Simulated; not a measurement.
# The substitutional impurity F_As in BAs (F-43m) at charge +2, part 2 of 2

Aim: the structure, spin and electronic states of F_As in BAs (F-43m) with charge +2. The model is a cell of 64 host atoms with 1 As taken out and 1 F put in.

Plane-wave PAW DFT, PBE; relaxation and single points of a defect supercell at fixed charge in a uniform background.

So far. Step 2 (Geometry, PBE): Among the atoms that came to bonding distance: B57–F8 1.41 Å (from 2.08).

## 3. Levels and charges at this geometry

Level of this step: plane-wave PAW DFT, PBE; single point of a charged defect supercell on the structure relaxed with PBE; PAW set soft_1.

The relaxed structure is kept and the sampling changed to a 2×2×2 shifted mesh. This run also reports how far each state near the gap is spread.

The sampling is now a 2×2×2 shifted mesh.

The input, qp2.point/input.yaml:

```yaml
crystal:
  checkpoint: "../qp2.relax_smeared.run"
  host: checkpoint
total_charge: 2
basis:
  ecutwfc: 420
  xc_grid: 2
hamiltonian:
  xc: pbe
  pseudopotentials: { kind: paw, paw: { folder: soft_1 } }
kpoints:
  mp_grid: { grid: [2, 2, 2], shift: [0.5, 0.5, 0.5] }
scf:
  occupations: { method: fermi_dirac, width: 0.01 }
  max_iter: 60
output:
  forces: true
  eigenvalues: true
  charged_corrections:
    epsilon: 9.86
    static_epsilon: 9.94
    defect_position: [0.375, 0.375, 0.375]
  eigenstates: { localisation: true }
  populations: true
  band_densities: [{ bands: [v1, v1] }, { bands: [c1, c1] }]
  write_density: true
  write_potential: true
  volumetric_format: npy
  elf: true
checkpoint:
  read: "../qp2.relax_smeared.run"
  write: "../qp2.point.run"
  compress: false
  write_wavefunctions: false
  write_every: 100000
```

On the command line:

```console
> dft run input.yaml --threads 4 --pin off --max-ram 7536MiB --backend cpu --events-out ev --progress --plain --runs-dir out
```

Numbers of over 12 decimals in the logs are rounded to 6 here.

Log:

```text
[...]
crystal.checkpoint: the structure is that of <dir>, a `relax` run, at its step 11: its result, under pbe at a charge of 2 e; 64 atoms read, 0 with a starting moment; crystal.structure_sha256 for this input is
[...]
Crystal: 64 atoms, lattice volume = 889.892 Å³
Basis set: ecut = 420 eV, 17365 PW (Γ), exchange–correlation on 144×144×144 points (8 copies of the dense FFT grid, shifted against one another)
Bands: 347, of which v1, the nominal top of the filled ones, is band 283 counted from 1 (282 counted from 0)
Symmetry: 1 space group operations
[...]
k-points: 4 of 8 (time reversal used)
[...]
Stability of the state it starts from, as read at its close in the unpolarized treatment: not read negative (Ritz values of 1 − χ₀K, real part plus size of imaginary part, from 1.1 to 1.9, by its mixing steps under no symmetry)
[...]
iter 1 solved again at ethr=1.53e-4 eV; its pass at ethr=3.10e-3 eV (dr2=8.66e-1 eV) is discarded
[...]
SCF iter   9: F=-156356.215668 eV  HF=-156356.215668 eV  |F-HF|=1.01e-8  |Δ(HF+E_count)|=   1.44e-7  Δρ=2.30e-6  dr2=5.72e-8  ethr=1.77e-11  ⟨swp⟩=13.0  Hψ=11631  notcnv=0
SCF 1 converged in 9 iterations: F = -156356.215668 eV  dr2 = 5.72e-8
[...]
SCF converged after 9 iterations
Free energy (F): -156356.215668 eV
[...]
Internal energy: -156356.215668 eV  (E = F + TS)
E sigma→0 (E₀):  -156356.215668 eV
Fermi energy:    9.827065 eV
[...]
--- Forces (eV/Å), atoms counted from 1 ---
  atom   1  B     -0.18201117    -0.18428796     0.18262278
  atom   2  B     -0.17483347    -0.03890332     0.03956029
  [... 5 atoms left out ...]
  atom   8  F     -0.41927696    -0.41787514     0.41866027
  [... 3 atoms left out ...]
  atom  12  B     -0.12147381     0.00771126     0.12152675
  [... 1 atom left out ...]
  atom  14  As     0.01701878     0.30720368    -0.44389415
  atom  15  As     0.44381247     0.30777901    -0.01706952
  [... 3 atoms left out ...]
  atom  19  B     -0.12167745    -0.12187936    -0.00775647
  [... 1 atom left out ...]
  atom  21  As     0.01605640     0.44392451    -0.30704618
  [... 12 atoms left out ...]
  atom  34  B      0.00812284    -0.12242770     0.12136203
  [... 2 atoms left out ...]
  atom  37  As     0.30713623     0.44449148    -0.01547660
  atom  38  As     0.30808250     0.01541075    -0.44441091
  [... 18 atoms left out ...]
  atom  57  B      0.13328614     0.13234700    -0.13295228
  [... 7 atoms left out ...]
  max |Σ_I F_I| component: 4.96e-5 eV/Å
--- Charged-cell corrections in eV (Makov–Payne, q = +2.000 e, ε = 9.860 of the electrons, 9.940 with the ions) ---
[...]
E_corr1          = +0.861584  (monopole, q²α_M/2εL)
  F Makov-Payne    = n/a  (the rows are of the electrons' constant alone; dft place-levels tells what screens the charge)
[...]
--- Band table (eV) ---
[...]
[... further k-points left out ...]
--- Löwdin populations: 64 sites ---
  site symbol       q [e]
     0      B      3.5604
     1      B      3.5736
  [... 5 atoms left out ...]
     7      F      7.2994
  [... 3 atoms left out ...]
    11      B      3.3002
  [... 1 atom left out ...]
    13     As     14.3330
    14     As     14.3330
  [... 3 atoms left out ...]
    18      B      3.3003
  [... 1 atom left out ...]
    20     As     14.3330
  [... 12 atoms left out ...]
    33      B      3.3002
  [... 2 atoms left out ...]
    36     As     14.3330
    37     As     14.3330
  [... 18 atoms left out ...]
    56      B      3.1062
  [... 7 atoms left out ...]
  spilling = 0.002270 (of n_electrons = 566.000000)
--- Band densities, each state counted as filled ---
  window                                       electrons  max residual (eV)  cut levels
  bands: [v1, v1]                               2.000000             2.7e-9           1
  bands: [c1, c1]                               2.000000             1.3e-4           0
```

It took 97 s on 4 threads of Arm Neoverse V2, shared host; peak memory 5.1 GiB; 6.4 min of CPU time.

Under PBE at a 2×2×2 shifted mesh the largest force component on this structure is 0.44 eV/Å, so it isn't at rest in these settings.

States next to the filling edge at the first k-point, on the run's own zero (eigenstates.tsv). The participation number counts the atoms that a state is spread over, of 64; bands count from 0.

```csv
spin,band,energy (eV),occupation,participation,largest share on,share
both,277,8.563,2.00,50.3,B9,0.04
both,278,8.867,2.00,47.5,As64,0.04
both,279,8.867,2.00,47.5,B52,0.04
both,280,8.895,2.00,53.2,B33,0.03
both,281,9.553,2.00,54.2,B57,0.04
both,282,9.553,2.00,54.2,B57,0.04
both,283,10.040,0.00,10.9,B12,0.17
both,284,11.104,0.00,7.3,B12,0.30
both,285,11.104,0.00,7.3,B34,0.33
both,286,11.908,0.00,59.8,B4,0.02
both,287,11.908,0.00,59.8,B18,0.02
```

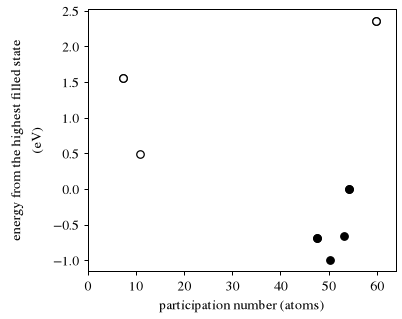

States next to the filling edge at the first k-point: energy against spread. Filled marks are occupied, open marks empty.

Under PBE at the first k-point of a 2×2×2 shifted mesh, the highest filled state is spread over 54 of 64 atoms, and the lowest empty one, 0.49 eV above it, is spread over 11 of 64 atoms.

Löwdin populations of the atoms near the centre, and their excess over far atoms of the same element, which can also hold differences between inequivalent host sites (the log counts sites from 0):

```csv
atom,distance from the centre (Å),electrons,excess
F8,0.72,7.299,-
B57,2.13,3.106,-0.452
B12,2.43,3.300,-0.258
B34,2.43,3.300,-0.258
B19,2.43,3.300,-0.258
As15,3.39,14.333,-0.012
As37,3.39,14.333,-0.012
As14,3.40,14.333,-0.012
```

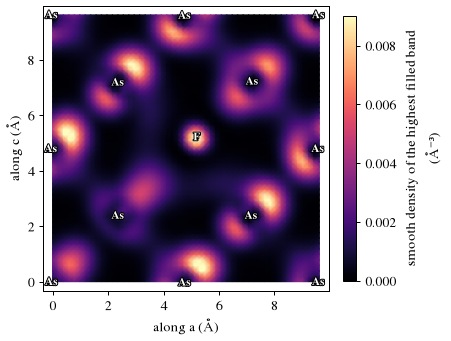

Smooth density of the highest filled band in the ac plane at fractional y = 0.375, through the centre, with atoms of As and F within 0.45 Å of it.

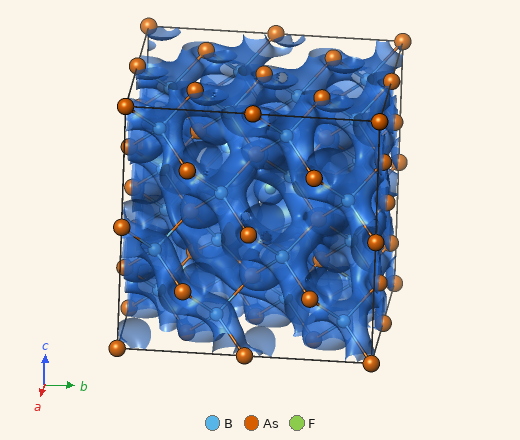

Surface of smooth density of the highest filled band = 0.0027 Å⁻³, which holds about 70 % of the integral of its size. Bonds to atoms that aren't drawn are left out.

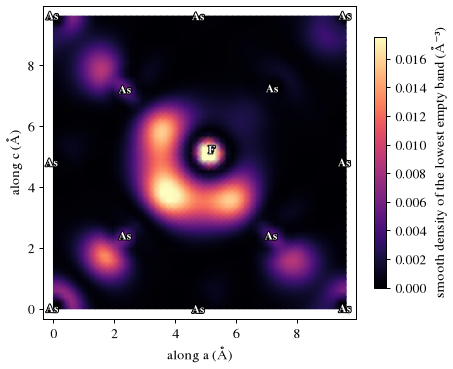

Smooth density of the lowest empty band in the ac plane at fractional y = 0.375, through the centre, with atoms of As and F within 0.45 Å of it.

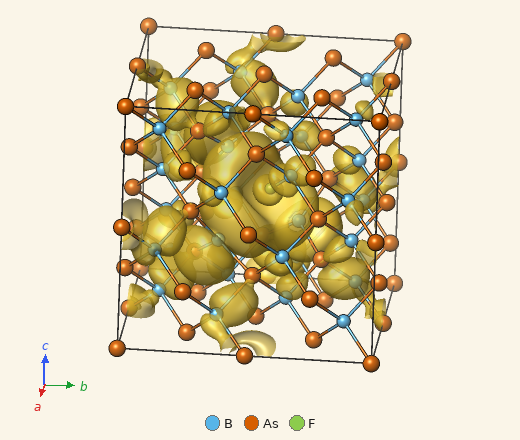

Surface of smooth density of the lowest empty band = 0.0038 Å⁻³, which holds about 70 % of the integral of its size. Bonds to atoms that aren't drawn are left out.

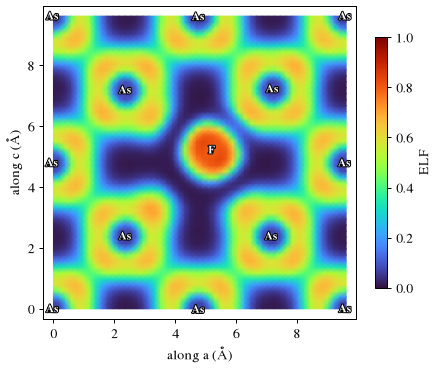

ELF in the ac plane at fractional y = 0.375, through the centre, with atoms of As and F within 0.45 Å of it. It is the smooth field of the valence electrons, not physical close to the nuclei.

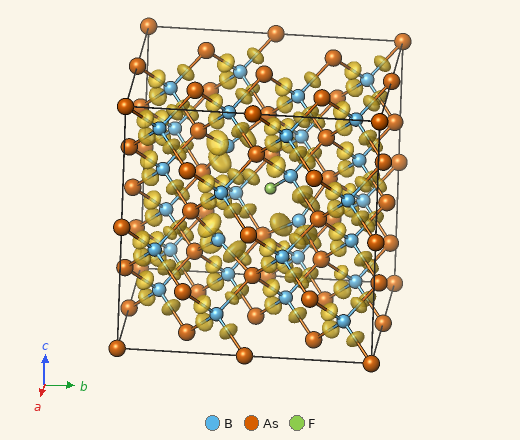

Surface of ELF = 0.85. Bonds to atoms that aren't drawn are left out.

From the caveats of place-levels on the PBE run of this state at a 2×2×2 shifted mesh, each cut to its opening words:

- charge +2: it parts from the run at its places by a charge that spreads by about 2 Å along one vector (1.7 Å or more is wide), by its potential at epsilon 9.86, taken for [...]
- charge +2: the host's ions (past the first shell or, of a walk that freed a part, those that it held) aren't shown at rest: they stand up to 0.046 Å off their sites, 1.75 [...]
- charge +2: its sublattices stand up to 0.0072 Å off the host's, which by the two runs' forces adds about +0.05 eV to its energy against the host's, and moves the band [...]
- charge +2: its displacements don't fall off away from the defect: farther atoms stand 0.013 Å off the host's places

## 4. Results

```yaml
charge: +2
total_moment: none, the run has no spin polarisation
energy_gained_in_the_first_finished_relaxation_of_this_state_as_set_up: 2.26 eV, from the randomly displaced start
largest_displacement_from_the_ideal_sites: 0.72 Å
neighbours_of_f8: B 1.41, B 2.76, B 2.76, B 2.76, As 2.87, As 2.87, As 2.87 Å
move_of_f8_off_its_site: 0.72 Å
highest_filled_state_at_the_first_k_point: spread over 54 of 64 atoms
lowest_empty_state_at_the_first_k_point: 0.49 eV above it, spread over 11 of 64 atoms
```

What this shows: At charge +2 the cell relaxes by 2.26 eV from its start (a figure that depends in part on that start) in its first finished relaxation; after the last one (PBE) atoms stand up to 0.72 Å from the ideal sites; at the first k-point the highest filled state is spread over 54 of 64 atoms and the lowest empty one lies 0.49 eV above it. place-levels (PBE) holds charge +2 at 0 μB (lowest) and 2 μB (0.39 eV over the lowest). The energy fell by 2.263 eV from the randomly displaced start; against the sites as typed, F8 ends farthest off, by 0.72 Å, once the mean shift is taken out. F8 ends 0.72 Å from where it was put, so the defect's name tells the start alone. Against a neutral run at the same places, place-levels reads the difference in charge as wide (2.01 Å where it is widest against the cell, wide from 1.67 Å); the carrier so read can be that of either run. Limits: PBE makes the gap too small and tends to spread out bound carriers; force components of up to 0.44 eV/Å remain in a run at the final settings.

[Logs are printed without paths, hosts, clocks, repeated set-up lines and the standing remarks that a program may print on its own settings, such as how far it seeks lower states.]

[Hosts, paths, dates, database ids (printed as entryN), source tags and the programs' standing remarks are cut or masked in the printed files.]

[A defect's name tells the site on which it was built; relaxed atoms can leave that site.]

[For some hosts the program warned that the k-mesh of the response run may be too coarse for force constants and the static dielectric constant; such warnings are not shown here.]
